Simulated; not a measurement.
# ε₂ of BaZnPF by LDA, r²SCAN and PBE

BaZnPF, tetragonal, space group P4/nmm (No. 129), a = 4.156 Å and c = 9.457 Å. The same cell was run with LDA, r²SCAN and PBE on 6 × 6 × 4 k-points, from independent transitions between the bands. The plot shows ε₂ for a field across the optic axis.

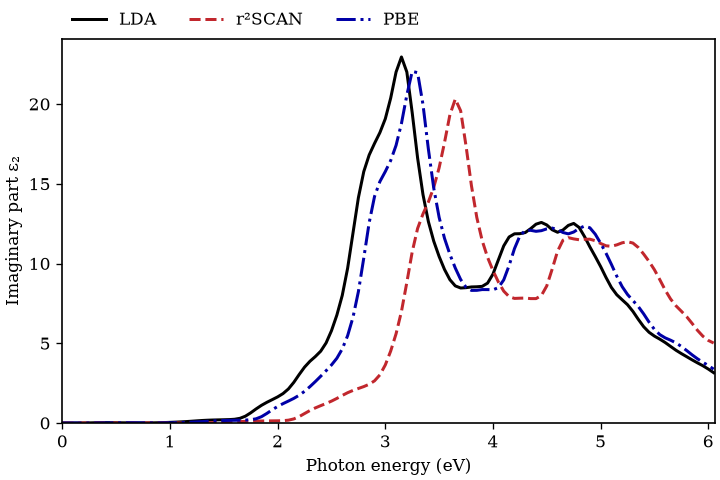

| functional | smallest vertical gap (eV) | ε∞, field across the optic axis | one peak of ε₂ (eV) |
| --- | --- | --- | --- |
| LDA | 0.27 | 9.45 | 3.1 |
| r²SCAN | 0.73 | 7.63 | 3.7 |
| PBE | 0.44 | 8.84 | 3.3 |

r²SCAN opens the widest vertical gap, 0.73 eV, 0.46 eV more than LDA, and has the lowest ε∞. Small bumps can be left over from the k-mesh. The attraction between electron and hole is left out; it would move strength to lower energies. Local fields are left out. All of these functionals as a rule give too small a gap.

Unless a measurement is named, the values are calculated.

Measured cost of the runs behind these results (SCF and optical response, BaZnPF, 8 atoms, k-mesh 6×6×3, dense mesh 6×6×4), all on 4 threads of AMD EPYC 9R14 (Zen 4), shared host:

| level | cutoff | wall time |
| --- | --- | --- |
| PBE | 420 eV | 42 s |
| LDA | 420 eV | 42 s |
| r2SCAN | 500 eV | 62 s |
